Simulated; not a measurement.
**Single-point calculation of FeCo3**

FeCo3 (4 atoms in the cell), computed with DFT PBEsol, scalar-relativistic, plane waves, PAW, spin-polarised.

The structure derives from a Materials Project entry. Figures and captions count atoms from 1; the log counts them from 0 in places.

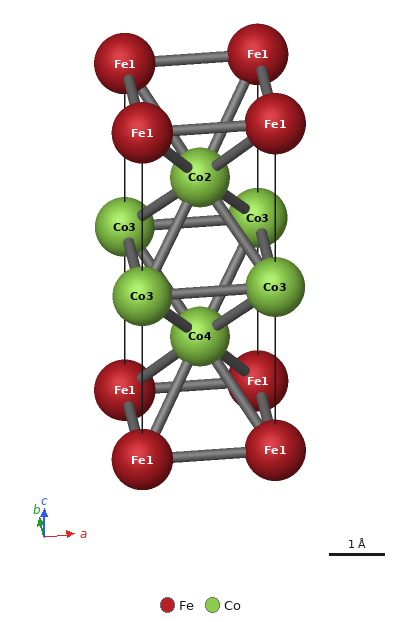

The structure as given in the input (ball-and-stick view of the cell of the calculation, seen at an oblique angle; atoms are numbered from 1 in the order of the input). An atom can appear more than once, as a periodic image.

**The input**
```yaml
crystal:
  lattice:
    - [2.4590787639, 0.0, 0.0]
    - [0.0, 2.4590787639, 0.0]
    - [0.0, 0.0, 7.0253730659]
  atoms:
    - { symbol: Fe, position: [0.0, 0.0, 0.0], spin: 2.67 }
    - { symbol: Co, position: [0.5, 0.5, 0.7433900399], spin: 1.82 }
    - { symbol: Co, position: [0.0, 0.0, 0.5], spin: 1.88 }
    - { symbol: Co, position: [0.5, 0.5, 0.2566099601], spin: 1.82 }
basis:
  ecutwfc: 420
kpoints:
  mp_grid: { grid: [14, 14, 6] }
hamiltonian:
  xc: pbesol
scf:
  occupations: { method: gaussian, width: 0.15 }
output:
  forces: true
  stress: true
  eigenvalues: true
  populations: true
  write_density: true
  write_potential: true
  elf: true
  volumetric_format: npy
magnetization:
  spin_polarized: true
```

Launch command:
```bash
dft run input.yaml --threads 2 --pin off --max-ram 5120MiB --backend cpu --events-out ev --progress --plain --runs-dir out
```

**Output**
```
Engine: dft, x86_64-unknown-linux-gnu
Pseudopotentials: kind: paw
Pseudopotential: Fe, paw, valence charge 16, recommended cutoff 420 eV (normal), Fe.paw
Pseudopotential: Co, paw, valence charge 17, recommended cutoff 420 eV (normal), Co.paw
Functional definition: PBEsol
  exchange = pbesol_x
  correlation = pbesol_c
Crystal: 4 atoms, lattice volume = 42.483 Å³
Basis set: ecut = 420 eV, 807 PW (Γ), exchange–correlation on 36×36×96 points (8 copies of the dense FFT grid, shifted against one another)
Bands: 46, of which v1, the nominal top of the filled ones, is band 34 counted from 1 (33 counted from 0)
Symmetry: 16 space group operations
Space group: P4/mmm (ITA 123), of the structure as read, at distance tolerance 3.5e-5 Å
Magnetic group: BNS 123.339 (UNI 999), of the structure as read, at distance tolerance 3.5e-5 Å
k-points: 144 of 1176
Non-local potential: Fe, projectors of the file, l = 0: 3, l = 1: 2, l = 2: 3, l = 3: 1
Non-local potential: Co, projectors of the file, l = 0: 3, l = 1: 2, l = 2: 3, l = 3: 1
PAW form: soft (Blöchl's): semilocal exchange-correlation on the pseudo side does not see the compensation charge
PAW frozen core: Fe, regenerated for the run's functional, and the local potential with it (the file was generated under x = pbe(κ = 0.804, μ = 0.2195149727645171), c = pbe(β = 0.06672455060314922))
PAW frozen core: Co, regenerated for the run's functional, and the local potential with it (the file was generated under x = pbe(κ = 0.804, μ = 0.2195149727645171), c = pbe(β = 0.06672455060314922))
PAW one-centre angular grid: Fe, 590 points (default); XC on 64 Gauss nodes
PAW one-centre angular grid: Co, 590 points (default); XC on 64 Gauss nodes
Initial density: superposition of atomic densities (chi_scale 0.1, normalization cell)
Starting moments: Σ|m| = 8.19 μB on 4 of 4 sites
Initial wavefunctions: pseudopotential atomic-orbital guess
Functional: x = pbesol(κ = 0.804, μ = 0.12345679012345678), c = pbesol(β = 0.046)
SCF iter   1: F=—  HF=-19727.422105 eV  |F-HF|=—  |Δ(HF+E_count)|=         —  Δρ=9.44e-2 (↑9.44e-2 ↓8.37e-2)  dr2=6.92e0  dr2_m=4.06e-1  M=6.700 μB ∫|m|=6.870 μB  β_m=0.30  ethr=3.10e-3  ⟨swp⟩=5.2  Hψ=41931  notcnv=0  defer=305
Mixer restart at iter 1: flushing history
preconditioner: auto → Kerker (q_TF=auto, 2.944 Å⁻¹)  [metal: Δε(μ)=0.000 eV  Ē_g=9.111 eV  σ=0.150 eV  W_gap=0.00  n_scr=18 (ndim 8)  ℏωp=33.7 eV  f_vac=0.000  D(μ)=5.99/eV (n_scr^D=74)]
spin=Collinear: Kerker preconditioning applied to the charge; magnetization (m = ρ↑ − ρ↓) channel mixes plain (no charge-response kernel on spin).
SCF iter   2: F=—  HF=-19724.996130 eV  |F-HF|=—  |Δ(HF+E_count)|=    2.43e0  Δρ=4.45e-2 (↑1.52e-2 ↓4.45e-2)  dr2=5.06e-1  dr2_m=2.75e-1  M=7.388 μB ∫|m|=7.629 μB  β_m=0.34  ethr=3.10e-3  ⟨swp⟩=2.2  Hψ=22264  notcnv=0  defer=1305
SCF iter   3: F=—  HF=-19725.985885 eV  |F-HF|=—  |Δ(HF+E_count)|=   9.90e-1  Δρ=2.19e-2 (↑2.19e-2 ↓1.86e-2)  dr2=3.49e-2  dr2_m=1.36e-1  M=7.393 μB ∫|m|=7.699 μB  β_m=0.55  ethr=7.55e-4  ⟨swp⟩=1.7  Hψ=14980  notcnv=0  defer=1306
SCF iter   4: F=—  HF=-19727.245825 eV  |F-HF|=—  |Δ(HF+E_count)|=    1.26e0  Δρ=2.12e-2 (↑2.12e-2 ↓9.67e-3)  dr2=1.36e-1  dr2_m=4.66e-2  M=7.300 μB ∫|m|=7.677 μB  β_m=0.78  ethr=5.21e-5  ⟨swp⟩=2.0  Hψ=25258  notcnv=0  defer=1304
SCF iter   5: F=—  HF=-19727.691948 eV  |F-HF|=—  |Δ(HF+E_count)|=   4.46e-1  Δρ=1.57e-2 (↑1.57e-2 ↓3.06e-3)  dr2=7.79e-2  dr2_m=2.10e-2  M=7.235 μB ∫|m|=7.663 μB  β_m=0.67  ethr=5.21e-5  ⟨swp⟩=2.0  Hψ=25383  notcnv=0  defer=1304
SCF iter   6: F=—  HF=-19727.706788 eV  |F-HF|=—  |Δ(HF+E_count)|=   1.48e-2  Δρ=6.84e-3 (↑6.84e-3 ↓2.18e-3)  dr2=1.94e-2  dr2_m=4.73e-3  M=7.185 μB ∫|m|=7.622 μB  β_m=0.72  ethr=5.21e-5  ⟨swp⟩=2.0  Hψ=23385  notcnv=0  defer=1308
SCF iter   7: F=—  HF=-19727.710386 eV  |F-HF|=—  |Δ(HF+E_count)|=   3.60e-3  Δρ=2.16e-3 (↑2.16e-3 ↓1.73e-3)  dr2=1.36e-3  dr2_m=1.13e-3  M=7.181 μB ∫|m|=7.627 μB  β_m=0.76  ethr=2.90e-5  ⟨swp⟩=2.1  Hψ=17465  notcnv=0  defer=1298
SCF iter   8: F=—  HF=-19727.711253 eV  |F-HF|=—  |Δ(HF+E_count)|=   8.67e-4  Δρ=1.12e-3 (↑1.12e-3 ↓5.39e-4)  dr2=7.99e-4  dr2_m=1.24e-4  M=7.179 μB ∫|m|=7.629 μB  β_m=0.88  ethr=2.02e-6  ⟨swp⟩=2.2  Hψ=17227  notcnv=0  defer=1297
SCF iter   9: F=—  HF=-19727.711287 eV  |F-HF|=—  |Δ(HF+E_count)|=   3.32e-5  Δρ=8.68e-4 (↑7.32e-4 ↓8.68e-4)  dr2=6.50e-4  dr2_m=2.17e-5  M=7.174 μB ∫|m|=7.626 μB  β_m=0.67  ethr=1.19e-6  ⟨swp⟩=2.0  Hψ=17667  notcnv=0  defer=1290
SCF iter  10: F=—  HF=-19727.711235 eV  |F-HF|=—  |Δ(HF+E_count)|=   5.20e-5  Δρ=2.24e-4 (↑1.61e-4 ↓2.24e-4)  dr2=3.57e-5  dr2_m=1.16e-6  M=7.173 μB ∫|m|=7.625 μB  β_m=0.84  ethr=9.70e-7  ⟨swp⟩=2.0  Hψ=17462  notcnv=0  defer=1287
SCF iter  11: F=—  HF=-19727.711243 eV  |F-HF|=—  |Δ(HF+E_count)|=   8.02e-6  Δρ=1.47e-4 (↑8.66e-5 ↓1.47e-4)  dr2=2.02e-5  dr2_m=6.58e-7  M=7.173 μB ∫|m|=7.625 μB  β_m=0.92  ethr=5.33e-8  ⟨swp⟩=2.0  Hψ=16601  notcnv=0  defer=1288
SCF iter  12: F=—  HF=-19727.711247 eV  |F-HF|=—  |Δ(HF+E_count)|=   3.96e-6  Δρ=4.11e-5 (↑2.33e-5 ↓4.11e-5)  dr2=1.01e-6  dr2_m=7.97e-8  M=7.174 μB ∫|m|=7.626 μB  β_m=0.96  ethr=3.02e-8  ⟨swp⟩=1.9  Hψ=15597  notcnv=0  defer=1286
SCF iter  13: F=—  HF=-19727.711247 eV  |F-HF|=—  |Δ(HF+E_count)|=   1.50e-7  Δρ=2.10e-5 (↑2.10e-5 ↓2.09e-5)  dr2=4.22e-7  dr2_m=2.87e-8  M=7.174 μB ∫|m|=7.626 μB  β_m=0.98  ethr=1.51e-9  ⟨swp⟩=2.6  Hψ=22905  notcnv=0  defer=1286
SCF iter  14: F=—  HF=-19727.711247 eV  |F-HF|=—  |Δ(HF+E_count)|=   7.70e-8  Δρ=1.37e-5 (↑1.04e-5 ↓1.37e-5)  dr2=1.61e-7  dr2_m=1.31e-8  M=7.174 μB ∫|m|=7.626 μB  β_m=0.80  ethr=6.30e-10  ⟨swp⟩=2.0  Hψ=18037  notcnv=0  defer=1286
SCF iter  15: F=—  HF=-19727.711247 eV  |F-HF|=—  |Δ(HF+E_count)|=   7.40e-9  Δρ=8.91e-6 (↑5.06e-6 ↓8.91e-6)  dr2=4.60e-8  dr2_m=5.10e-9  M=7.174 μB ∫|m|=7.626 μB  β_m=0.85  ethr=2.41e-10  ⟨swp⟩=2.0  Hψ=18787  notcnv=0  defer=1286
SCF iter  16: F=-19727.711247 eV  HF=-19727.711247 eV  |F-HF|=4.06e-8  |Δ(HF+E_count)|=  6.91e-10  Δρ=8.51e-6 (↑1.77e-6 ↓8.51e-6)  dr2=4.43e-8  dr2_m=4.59e-9  M=7.174 μB ∫|m|=7.626 μB  ethr=6.86e-11  ⟨swp⟩=10.4  Hψ=82469  notcnv=0
SCF 1 converged in 16 iterations: F = -19727.711247 eV  dr2 = 4.43e-8
  greatest PAW one-centre occupation: 1.002 electrons in one spin orbital (limit 2), on the Fe atom at site 0 (counted from 0), in its partial waves of l = 1
```

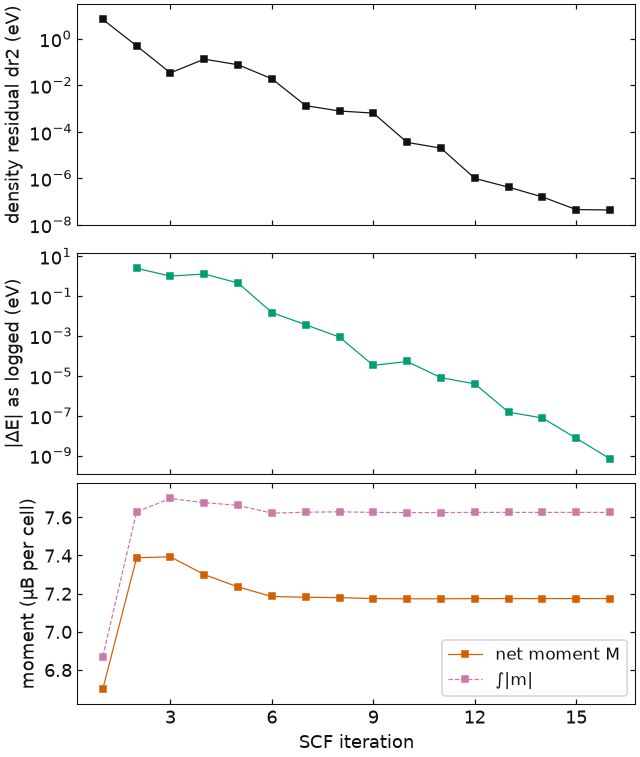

Convergence of the self-consistent field: density residual dr2, size of the energy change and magnetic moment against the SCF iteration. The residual comes down, with one marked jump up, by a factor of about 4, at step 4. The net moment goes from 6.7 to 7.2 μB per cell.

```
SCF converged after 16 iterations
Magnetization: 7.1738 μB (37.0869 up, 29.9131 down)
Absolute magnetization: 7.6276 μB (∫|ρ↑−ρ↓|, with the PAW one-centre terms)
Spin contamination: 0.0990 ħ² per cell (⟨S²⟩ above its minimum at these occupations)
Per-site moments (μB) at R_I (Å): [(2.3981504802778577, 1.01436999010875), (1.6347900426991124, 1.0059683545065732), (1.6969918886402129, 1.0059683545065732), (1.6347900426991118, 1.0059683545065732)]
Free energy (F): -19727.711247 eV
Harris-Foulkes:  -19727.711247 eV  (|F-HF|=4.06e-8)
Internal energy: -19727.664941 eV  (E = F + TS)
E sigma→0 (E₀):  -19727.688094 eV
Entropy (-TS):   -0.046305 eV (-11.576 meV/atom)
Fermi energy:    19.299098 eV
--- Per-component energies (eV) ---
  E_band       = -900.664168
  E_kinetic    = 1715.812427
  E_local      = -10440.362157  (includes V_loc(G=0)·N_el)
  E_nonlocal   = 1586.975473
  E_hartree    = 4381.292843
  E_xc         = -591.770380
  E_vxc        = -766.836375  (∫ρ·V_xc dr)
  E_paw        = -5782.952343  (= ΣΔE_a)
  E_vpaw       = -1758.841985  (= ΣTr[D̂ρ^β])
  E_aug_tail   = 0.001077  (compensation charges beyond the density's cutoff)
  E_ewald      = -10597.406340
  E_core_change = 0.744459  (= ΣΔE_core)
  E_smearing   = -0.046305  (= −TS)
  E_closure    = 0.000000  (closes the sum)
  Σ components = -19727.711247   (vs F -19727.711247, Δ=0.00e0)
--- Forces (eV/Å), atoms counted from 1 ---
  atom   1  Fe    -0.00000000    -0.00000000     0.00000000
  atom   2  Co     0.00000000     0.00000000     0.02204050
  atom   3  Co    -0.00000000     0.00000000     0.00000000
  atom   4  Co     0.00000000     0.00000000    -0.02204050
  max |Σ_I F_I| component: 4.34e-30 eV/Å
--- Stress (GPa, compression-positive) ---
       -0.456027       0.000000       0.000000
        0.000000      -0.456027       0.000000
        0.000000       0.000000      -0.084880
  P = ⅓ Tr σ = -0.3323 GPa (-3.323 kbar)
--- Band table (eV; the first three rows and the last of 288) ---
  k-point 0 ↑: bands = ["-76.5683", "-76.4147", "-76.4076", "-68.6224", "-40.0455", "-39.8606", "-39.8606", "-39.7956", "-39.7275", "-39.7157", "-39.7157", "-39.6966", "-39.6966", "-34.8279", "-34.6261", "-34.6261", "10.0466", "12.8922", "12.9128", "13.8386", "14.5284", "15.5280", "15.5426", "16.6167", "16.6446", "16.6446", "17.0688", "17.0957", "17.6584", "17.6584", "17.7406", "17.7406", "17.7600", "17.7659", "18.1892", "18.3101", "18.7111", "19.0714", "19.0714", "21.6440", "29.0657", "34.4180", "34.4180", "38.9174", "38.9230", "38.9230"]
  k-point 1 ↑: bands = ["-76.5683", "-76.4147", "-76.4076", "-68.6224", "-40.0454", "-39.8606", "-39.8606", "-39.7960", "-39.7271", "-39.7158", "-39.7158", "-39.6966", "-39.6966", "-34.8279", "-34.6261", "-34.6261", "10.1386", "12.1838", "13.4934", "13.8603", "14.5573", "15.2785", "15.8023", "16.5776", "16.6716", "16.6716", "17.1142", "17.3240", "17.4159", "17.4159", "17.7231", "17.7739", "18.0083", "18.0083", "18.1403", "18.3616", "18.7006", "19.0167", "19.0167", "21.1966", "29.6462", "34.5646", "34.5646", "37.0636", "37.7376", "37.7376"]
  k-point 2 ↑: bands = ["-76.5683", "-76.4148", "-76.4075", "-68.6224", "-40.0453", "-39.8606", "-39.8606", "-39.7969", "-39.7264", "-39.7160", "-39.7160", "-39.6964", "-39.6964", "-34.8279", "-34.6261", "-34.6261", "10.4078", "11.4896", "13.8046", "13.9249", "14.6369", "15.0556", "16.0590", "16.4639", "16.7456", "16.7456", "17.1851", "17.1851", "17.2707", "17.6155", "17.7925", "17.9681", "18.0752", "18.3137", "18.3137", "18.4340", "18.6746", "18.8630", "18.8630", "20.1689", "31.0791", "34.9909", "34.9909", "35.0024", "36.6406", "36.6406"]
  k-point 143 ↓: bands = ["-74.4602", "-74.3863", "-74.3863", "-65.7608", "-38.0836", "-38.0836", "-37.9555", "-37.9555", "-37.9202", "-37.8930", "-37.8930", "-37.8322", "-37.8311", "-32.1970", "-32.1970", "-31.9853", "15.3497", "15.4470", "15.6333", "15.8842", "16.0347", "16.0347", "16.3909", "16.3909", "18.9384", "18.9384", "19.1095", "19.1095", "20.1157", "20.1385", "20.2845", "20.7254", "20.7806", "20.7811", "21.0064", "21.9114", "24.5567", "24.5567", "24.7366", "24.7366", "30.2306", "30.2709", "30.6186", "30.7565", "31.8387", "31.8387"]
--- Löwdin populations: 4 sites ---
  site symbol       q [e]    m [muB]
     0     Fe     15.7928     2.4573
     1     Co     16.7678     1.6294
     2     Co     16.7743     1.6859
     3     Co     16.7678     1.6294
  spilling = 0.013392 (of n_electrons = 67.000000)
```

**File populations.tsv**
```
# site	symbol	l	j	q_up	q_dn
# orbitals = lowdin
# n_electrons = 67.000000
# spilling = 0.013392
0	Fe	0_3S	-	0.992758	0.993085
0	Fe	0_4S	-	0.451972	0.475844
0	Fe	1_3P	-	2.998396	2.997945
0	Fe	2_3D	-	4.681924	2.200866
1	Co	0_3S	-	0.993069	0.993260
1	Co	0_4S	-	0.452902	0.490444
1	Co	1_3P	-	2.998692	2.998389
1	Co	2_3D	-	4.753938	3.087139
2	Co	0_3S	-	0.992917	0.993236
2	Co	0_4S	-	0.462920	0.494590
2	Co	1_3P	-	2.998664	2.998486
2	Co	2_3D	-	4.775590	3.057885
3	Co	0_3S	-	0.993069	0.993260
3	Co	0_4S	-	0.452902	0.490444
3	Co	1_3P	-	2.998692	2.998389
3	Co	2_3D	-	4.753938	3.087139
```

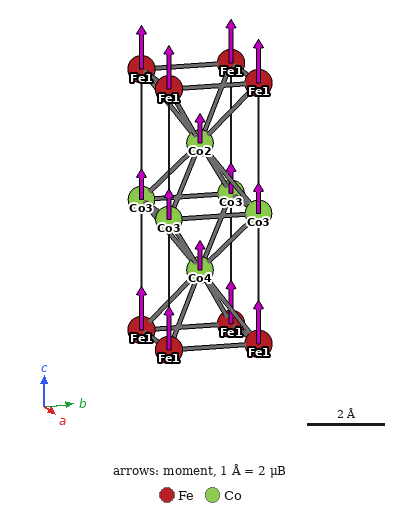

Magnetic moments of the sites as pink arrows (ball-and-stick view of the cell of the calculation, seen slightly off an axis; atoms are numbered from 1 in the order of the input); small moments hardly show. The run is collinear, so the axis drawn is arbitrary. Site moments: Fe1 (2.40 μB); Co3 (1.70 μB); Co2, Co4 (1.63 μB). They are counted near the atoms and needn't add up to the moment of the cell.

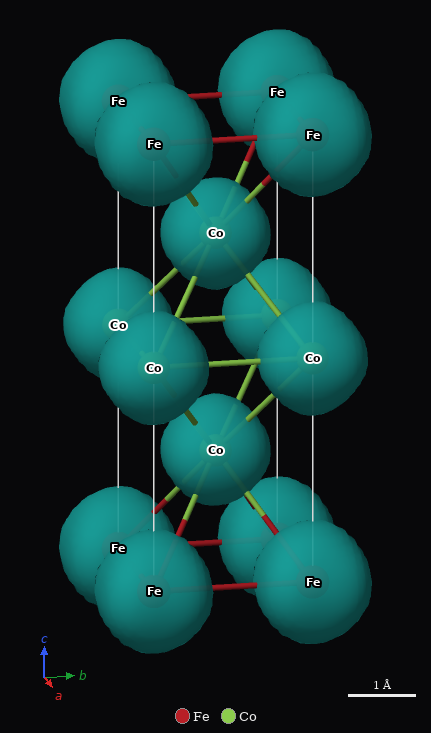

Isosurfaces of the spin density (up minus down) at +0.1 (teal) and −0.1 e/Å³ (pink), seen slightly off an axis. Sticks mark near contacts. The outline is the cell set on symmetry axes. The cell of the calculation (4 atoms) carries 7.2 μB net. Only one sign reaches the isovalue. The fields are those of the smooth PAW valence density.

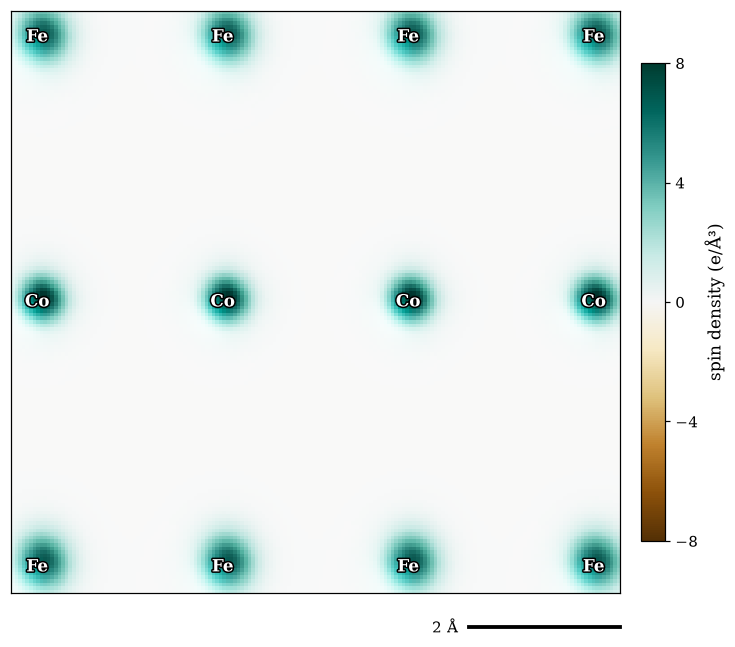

Spin density on the (100) plane of the conventional cell. Atoms in the plane: Fe and Co. The cell of the calculation (4 atoms) carries 7.2 μB net.

**Key numbers**

```json
{"quantity": "outcome", "value": "converged"}
{"quantity": "space group (tolerance 0.01 Å)", "value": "P4/mmm (123)"}
{"quantity": "electrons treated", "value": "67"}
{"quantity": "free energy", "value": "−19727.7112 eV"}
{"quantity": "Fermi energy", "value": "19.299 eV"}
{"quantity": "gap on the k-point mesh", "value": "none (metallic)"}
{"quantity": "net moment of the cell", "value": "7.17 μB"}
{"quantity": "integrated absolute moment", "value": "7.63 μB"}
{"quantity": "pressure", "value": "−0.33 GPa"}
{"quantity": "largest force (length of the vector)", "value": "0.022 eV/Å"}
{"quantity": "hardware", "value": "2 threads of Intel Xeon (Granite Rapids), 32 GiB of memory available, shared host"}
{"quantity": "wall time", "value": "19 s (CPU time 37 s)"}
{"quantity": "peak memory", "value": "0.77 GiB"}
```
